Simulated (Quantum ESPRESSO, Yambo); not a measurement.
# One-shot and iterated GW across 6 crystals

Aim: the change of gap from eigenvalue and quasiparticle self-consistency over a set of crystals.

Gaps and energies not marked as measured are computed: Yambo 5.3.0, plane waves, norm-conserving files.

The database entry behind the starting cell differs from later determinations by our own check (an axis about 0.6 % short against later determinations), so it need not match the best structure at ambient conditions.

### Step 1. Method

Loops that did not settle are left out of this table. Each loop was run until the gap settled to 0.01 to 0.02 eV. evGW0 updates the levels in G alone, evGW those in G and W, QSGW levels and orbitals. Where a scheme ran at other bands or cutoff, its change from its own G0W0 step is added to the G0W0 column.

One of the inputs, for SiC (P6_3mc):

```
HF_and_locXC
gw0
dyson
ppa
em1d
rim_cut
RandQpts= 1000000
RandGvec= 1 RL
EXXRLvcs= 74 Ry
VXCRLvcs= 296 Ry
Chimod= "HARTREE"
% BndsRnXp
 1 | 154 |
%
NGsBlkXp= 7 Ry
% LongDrXp
 1 | 1 | 1 |
%
% GbndRnge
 1 | 154 |
%
DysSolver= "n"
ExtendOut
PPAPntXp= 27.21138 eV
% QPkrange
 1 | 7 | 15 | 32 |
%
```

### Step 2. The crystals

```
          crystal  space group  atoms  Å³/atom  start   mesh  bands  screening cutoff (eV)
     SiC (P6_3mc)       P6_3mc     12     10.3    PBE  6×6×1    154                   95.2
      GaP (F-43m)        F-43m      2     20.2    PBE  4×4×4    141                  210.9
     GaAs (F-43m)        F-43m      2     22.6    PBE  4×4×4    124                  197.3
 FeS2 (Marcasite)         Pnnm      6     13.4    PBE  4×2×4    113                   95.2
NaF (Villiaumite)        Fm-3m      2     12.3    PBE  4×4×4    110                  210.9
       SnS (Pnma)         Pnma      8     24.2    PBE  1×4×4    188                   88.4
```

### Step 3. Gaps on the mesh

In eV.

```csv
crystal,start,G0W0,evGW0,evGW,measured
SiC (P6_3mc),2.03,2.56,2.66,2.87,3.02
GaP (F-43m),1.65,2.29,2.36,2.48,2.25
GaAs (F-43m),0.52,1.18,1.24,1.32,1.42
FeS2 (Marcasite),0.83,0.57,0.48,0.53,-
NaF (Villiaumite),6.39,10.48,10.81,11.97,-
SnS (Pnma),1.03,1.25,1.29,1.38,-
```

Measured values are medians of these reports of the fundamental gap: SiC (P6_3mc): 3.03 eV (arxiv:1806.04908), 3.02 eV (arxiv:2009.14696), 3 eV (pmc:5482891); GaP (F-43m): 2.25 ± 0.04 eV (arxiv:2002.02774); GaAs (F-43m): 1.418 ± 0.005 eV (arxiv:0805.2212), 1.412 ± 0.01 eV (arxiv:0805.2212), 1.42 eV (arxiv:cond-mat/0404304).

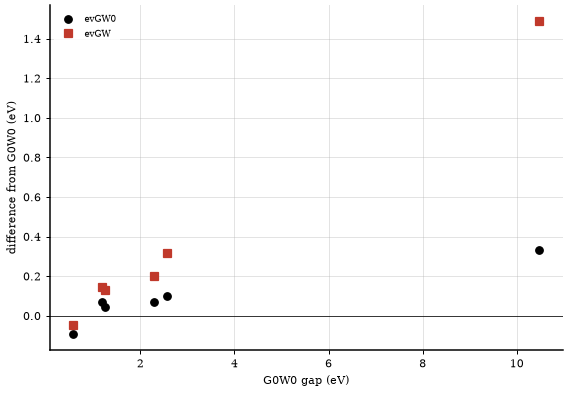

Each treatment against G0W0.

### Step 4. Differences

| treatment | crystals | mean change from G0W0 (eV) | least | most | mean change (% of the gap) | mean error against experiment (eV) |
| --- | --- | --- | --- | --- | --- | --- |
| evGW0 | 6 | +0.09 | −0.09 | +0.33 | +1 | −0.14 |
| evGW | 6 | +0.37 | −0.04 | +1.49 | +8 | −0.004 |

### Step 5. What came out

```
crystals           : 6
nearest to G0W0    : evGW0, +0.09 eV on average
farthest from G0W0 : evGW, +0.37 eV on average
```

Against G0W0 the mean changes are +0.09 eV (evGW0) and +0.37 eV (evGW). Updating W usually weakens the screening, since the gap it sees is wider. Relative to its gap, NaF (Villiaumite) responds most to evGW: +1.49 eV on 10.48 eV. For evGW0 the change grows with the gap (correlation 0.93). For evGW the change grows with the gap (correlation 1.00). On the 3 crystals with measured gaps the mean absolute errors run: evGW 0.16, evGW0 0.21, G0W0 0.25, start 0.83 eV. These gaps are on coarse meshes, off the basis limit and without spin-orbit coupling, so the order is indicative only. Vertex terms are left out. For GaAs, GaP and SnS: the many-body steps are scalar-relativistic: spin-orbit coupling is not in them. For FeS2: with d states at the gap, one-shot GW leans hard on its start. For FeS2: the runs have no spin polarisation. For a closed low-spin shell that is the natural state; where a d or f shell is open it is a constraint, and the gap is then not the crystal's own.

Wall times in the study that this comes from, which may hold more runs than are used here (PBE), on shared hosts:

| program | run | formula | atoms | k-mesh | cutoff | bands | hardware | runs | wall time |
| --- | --- | --- | --- | --- | --- | --- | --- | --- | --- |
| Quantum ESPRESSO's pw.x | SCF | SnS | 8 | 2×6×6 | 84 Ry | – | 8 MPI ranks of Arm Neoverse V2 | 1 | 1.8 min |
| Quantum ESPRESSO's pw.x | bands at fixed density | SnS | 8 | – | 84 Ry | – | 8 MPI ranks of Arm Neoverse V2 | 1 | 64 s |
| Quantum ESPRESSO's pw.x | states at fixed density | SnS | 8 | 1×4×4 | 84 Ry | 188 | 8 MPI ranks of Arm Neoverse V2 | 1 | 49 s |
| Quantum ESPRESSO's pw.x | SCF | various | 2 to 12 | 6×6×2 to 8×8×8 | 74 Ry to 104 Ry | – | 4 MPI ranks of Arm Neoverse V1 | 4 | 3.6 to 78 s each |
| Quantum ESPRESSO's pw.x | bands at fixed density | various | 2 to 12 | – | 74 Ry to 104 Ry | – | 4 MPI ranks of Arm Neoverse V1 | 4 | 2.1 to 42 s each |
| Quantum ESPRESSO's pw.x | states at fixed density | various | 2 to 12 | 4×2×4 to 4×4×4 | 74 Ry to 104 Ry | 110 to 154 | 4 MPI ranks of Arm Neoverse V1 | 4 | 3.6 to 38 s each |
| Quantum ESPRESSO's pw.x | SCF | GaAs | 2 | 6×6×6 | 104 Ry | – | 4 MPI ranks of Intel Xeon 6975P-C (Granite Rapids) | 1 | 6.6 s |
| Quantum ESPRESSO's pw.x | bands at fixed density | GaAs | 2 | – | 104 Ry | – | 4 MPI ranks of Intel Xeon 6975P-C (Granite Rapids) | 1 | 4.3 s |
| Quantum ESPRESSO's pw.x | states at fixed density | GaAs | 2 | 4×4×4 | 104 Ry | 124 | 4 MPI ranks of Intel Xeon 6975P-C (Granite Rapids) | 1 | 5.9 s |

Each time is that of one step. Some steps read the files of earlier runs, which need not all be listed here.

[Logs are printed without paths, hosts, clocks, repeated set-up lines and the standing remarks that a program may print on its own settings, such as how far it seeks lower states.]

[Left out beforehand: crystals with runaway screening, known faults of the files or negative or very small gaps, and measured values struck by readers.]

[Hosts, paths, dates, database ids (printed as entryN), source tags and the programs' standing remarks are cut or masked in the printed files.]

[This study's Quantum ESPRESSO runs used version 7.5.]
